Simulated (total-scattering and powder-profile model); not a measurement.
# InAg₃: the same G(r) from short and from long data

InAg₃, hexagonal, space group P6̄m2 (No. 187); a = 3.086 Å and c = 9.473 Å (computed by DFT). G(r) was computed from the structure for X-rays, with the data cut at Q = 12, 16 and 30 Å⁻¹.

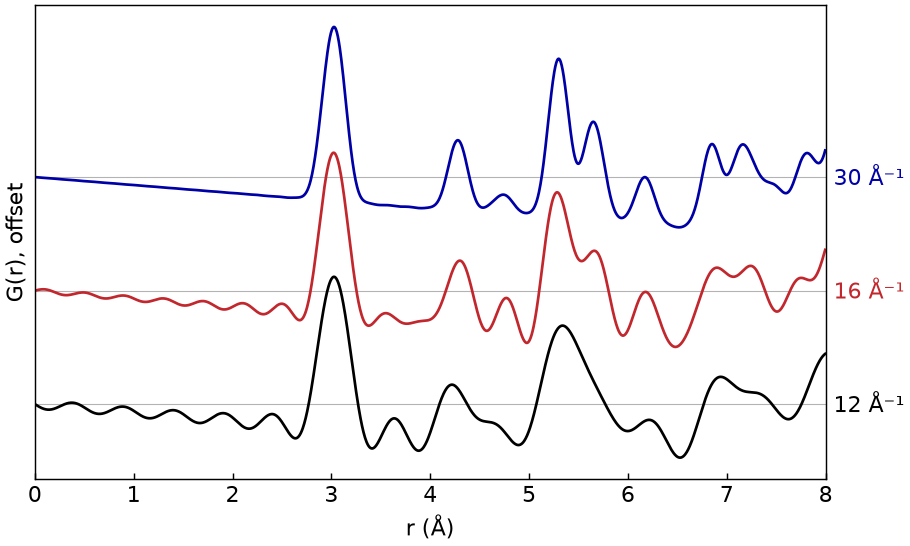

Two distances can be told apart only if they differ by about π/Q_max, which is 0.26 Å at 12 Å⁻¹ and 0.10 Å at 30 Å⁻¹. Thermal motion sets another limit: the pairs at the first distance alone give a peak about 0.21 Å wide, however far the data go. The cut also leaves ripples around every peak, with a period of about 2π/Q_max, 0.52 Å in the lowest curve. They are no distances, though they look like small peaks. The run says nothing on whether this crystal structure is the stable one.
